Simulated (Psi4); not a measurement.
# CCl3F (trichlorofluoromethane) at TPSSh/6-31G(d) (spherical functions)

Aim: the vertical singlet–triplet gap of CCl3F (trichlorofluoromethane) at TPSSh/6-31G* (spherical functions), from 2 runs. 

The calculation is run with Psi4 1.11.

**Measured values to compare with.**

NIST CCCBDB quotes, for the gas: dipole moment 0.45 D.

The runs below are set against these values where they give the same quantity.

**1. Starting point**

CCl3F: 5 atoms, total charge 0, spin state singlet. SMILES: `FC(Cl)(Cl)Cl`. Geometry: relaxed at PBE0-D4/def2-TZVP.

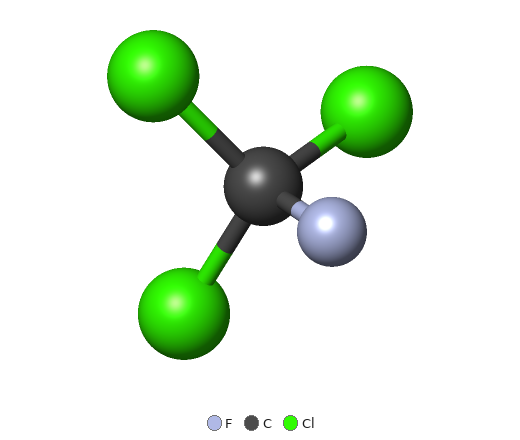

Viewed from a chosen angle; fluorine light blue, carbon dark grey, chlorine green.

**2. Energy and forces at TPSSh/6-31G(d) (spherical functions)**

The input, calc.dat:

```
memory 2200 MB

molecule molecule1 {
  F
  C 1 1.332749
  Cl 2 1.759929 1 108.50915
  Cl 2 1.759933 1 108.50818 3 -120.00052
  Cl 2 1.759927 1 108.50825 4 -119.99894
  symmetry c1
}

set {
  puream               true
  e_convergence        1e-09
  d_convergence        1e-08
  scf_type             pk
  dft_radial_points    99
  dft_spherical_points 590
}

gradient("tpssh/6-31G*")
print_variables()
```

Launch:

```console
$ psi4 -n 1 calc.dat calc.out
```

calc.out:

```text
[...]
  Running in c1 symmetry.
[...]
  Nuclear repulsion =  368.460924782533311
[...]
  Multiplicity = 1
[...]
  Nalpha       = 33
  Nbeta        = 33
[...]
    Number of basis functions: 82
[...]
   @RKS iter   1: -1518.45750906541025    1.36289e-01   3.80416e-03 DIIS/ADIIS
[...]
   @RKS iter  10: -1518.49908176064741   -8.64020e-12   4.35967e-09 DIIS
[...]
    Orbital Energies [Eh]
    ---------------------
    Doubly Occupied:
       1A   -101.403418     2A   -101.403415     3A   -101.403391
       4A    -24.671355     5A    -10.385835     6A     -9.410950
       7A     -9.410947     8A     -9.410891     9A     -7.161279
      10A     -7.161255    11A     -7.161252    12A     -7.149133
      13A     -7.149130    14A     -7.149118    15A     -7.149032
      16A     -7.149028    17A     -7.149026    18A     -1.261134
      19A     -0.931734    20A     -0.841077    21A     -0.841074
      22A     -0.646461    23A     -0.543449    24A     -0.527859
      25A     -0.527858    26A     -0.410458    27A     -0.410457
      28A     -0.360943    29A     -0.350060    30A     -0.350059
      31A     -0.320232    32A     -0.320231    33A     -0.306594
[...]
  @RKS Final Energy: -1518.49908176064741
   => Energetics <=
    Nuclear Repulsion Energy =            368.4609247825333114
    One-Electron Energy =               -2830.3399607695005216
    Two-Electron Energy =                1034.3250457699271010
    DFT Exchange-Correlation Energy =     -90.9450915436073046
    Empirical Dispersion Energy =           0.0000000000000000
    VV10 Nonlocal Energy =                  0.0000000000000000
    Total Energy =                      -1518.4990817606474138
[...]
 Multipole Moments:
 ------------------------------------------------------------------------------------
     Multipole            Electronic (a.u.)      Nuclear  (a.u.)        Total (a.u.)
 ------------------------------------------------------------------------------------
 L = 1.  Multiply by 2.5417464519 to convert [e a0] to [Debye]
 Dipole X            :          0.0000098           -0.0000002            0.0000096
 Dipole Y            :         -0.0000291            0.0000012           -0.0000278
 Dipole Z            :         -0.5549857            0.6267104            0.0717247
 Magnitude           :                                                    0.0717247
[...]
  -Total Gradient:
     Atom            X                  Y                   Z
    ------   -----------------  -----------------  -----------------
       1        0.000002382022     0.000002946810     0.010690008571
       2       -0.000003219619    -0.000006225910    -0.002179559753
       3       -0.000005229597     0.012376582327    -0.002831809621
       4        0.010724679548    -0.006188571901    -0.002838242880
       5       -0.010727088937    -0.006203843865    -0.002835610156
[...]
```

It took 75 s on 1 thread of Intel Xeon at 2.50GHz (Skylake/Cascade Lake), shared host; peak memory 0.94 GiB.

**3. The triplet: a single-point energy at UTPSSh/6-31G(d) (spherical functions)**

The input, ccl3f.xyz:

```xyz
5
CCl3F
F      0.911880    -0.820730     0.677360
C      0.044670    -0.040210     0.033190
Cl    -1.384510     0.157610     1.040990
Cl    -0.379970    -0.814480    -1.489160
Cl     0.807920     1.517810    -0.262390
```

The input, run.py:

```python
import psi4

psi4.set_memory(2200000000)
psi4.set_num_threads(1)
psi4.core.set_output_file('output.dat', False)

with open('ccl3f.xyz') as f:
    atoms = ''.join(f.readlines()[2:])
m = psi4.geometry('0 3\n' + atoms + 'symmetry c1\nno_reorient\nno_com')

options = {'basis': '6-31G*', 'reference': 'uks', 'puream': True, 'e_convergence': 1e-09, 'd_convergence': 1e-08, 'scf_type': 'pk', 'dft_radial_points': 99, 'dft_spherical_points': 590, 'maxiter': 100}
psi4.set_options(options)

e_tot, wfn = psi4.energy('TPSSH', return_wfn=True)
psi4.oeprop(wfn, 'DIPOLE', 'MULLIKEN_CHARGES', 'MAYER_INDICES')
print(f'total energy {e_tot:.8f} hartree = {e_tot * 27.211386:.5f} eV')
```

Launch:

```console
$ python run.py
```

output.dat (excerpt; [...] marks lines left out):

```text
[...]
  Running in c1 symmetry.
[...]
  Nuclear repulsion =  368.460948749158433
[...]
  Multiplicity = 3
[...]
  Nalpha       = 34
  Nbeta        = 32
[...]
    Number of basis functions: 82
[...]
   @UKS iter   1: -1518.25901598798441    3.34782e-01   3.25255e-03 ADIIS/DIIS
[...]
   @UKS iter  14: -1518.29017166187828   -6.82121e-13   2.61243e-09 DIIS
[...]
   @S^2 Observed:                2.003814613E+00
[...]
  @UKS Final Energy: -1518.29017166187828
   => Energetics <=
    Nuclear Repulsion Energy =            368.4609487491584332
    One-Electron Energy =               -2829.9273635237618691
    Two-Electron Energy =                1034.1257382680234969
    DFT Exchange-Correlation Energy =     -90.9494951552984077
    Empirical Dispersion Energy =           0.0000000000000000
    VV10 Nonlocal Energy =                  0.0000000000000000
    Total Energy =                      -1518.2901716618782757
[...]
 Multipole Moments:
 ------------------------------------------------------------------------------------
     Multipole            Electronic (a.u.)      Nuclear  (a.u.)        Total (a.u.)
 ------------------------------------------------------------------------------------
 L = 1.  Multiply by 2.5417464519 to convert [e a0] to [Debye]
 Dipole X            :         14.6973970          -14.7145037           -0.0171066
 Dipole Y            :        -13.2280426           13.2434841            0.0154415
 Dipole Z            :         10.9176998          -10.9304405           -0.0127406
 Magnitude           :                                                    0.0263325
[...]
  Mulliken Charges: (a.u.)
   Center  Symbol    Alpha    Beta     Spin     Total
       1     F     4.61568  4.62322 -0.00754 -0.23890
       2     C     3.16832  2.85273  0.31559 -0.02105
       3    CL     8.73866  8.17470  0.56396  0.08664
       4    CL     8.73868  8.17467  0.56401  0.08665
       5    CL     8.73866  8.17468  0.56399  0.08666
   Total alpha = 34.00000, Total beta = 32.00000, Total charge = -0.00000
  Mayer Bond Indices:
  Total Bond Index:
[...]
```

The script printed:

```text
total energy -1518.29017166 hartree = -41314.77992 eV
```

It took 1.7 min on 1 thread of Intel Xeon at 2.50GHz (Skylake/Cascade Lake), shared host; peak memory 0.93 GiB.

**4. Summary of results**

Level: TPSSh/6-31G* (spherical functions).

| quantity | value |
| --- | --- |
| singlet: total energy | -1518.49908 Eh |
| singlet: dipole moment | 0.18 D |
| singlet: HOMO energy | -8.34 eV |
| singlet: LUMO energy | -1.71 eV |
| singlet: HOMO–LUMO gap | 6.63 eV |
| singlet: largest force on an atom | 0.654 eV/Å |
| triplet: total energy | -1518.29017 Eh |
| triplet: dipole moment | 0.07 D |
| triplet: HOMO energy (highest over α and β) | -2.75 eV |
| triplet: ⟨S²⟩ | 2.004 |
| vertical energy of the triplet above the singlet | 5.685 eV |

At this shape the triplet lies 5.68 eV (131 kcal/mol) above the singlet. The largest force (singlet) is 0.65 eV/Å: the shape isn't a stationary point for this species at this level. At TPSSh/6-31G*: Experiment gives 0.45 D for the dipole moment (NIST CCCBDB), so the computed value is 0.27 D (59 %) too low. Mulliken charges (triplet) run from -0.24 on F1 to +0.09 on Cl5; they depend strongly on the basis.
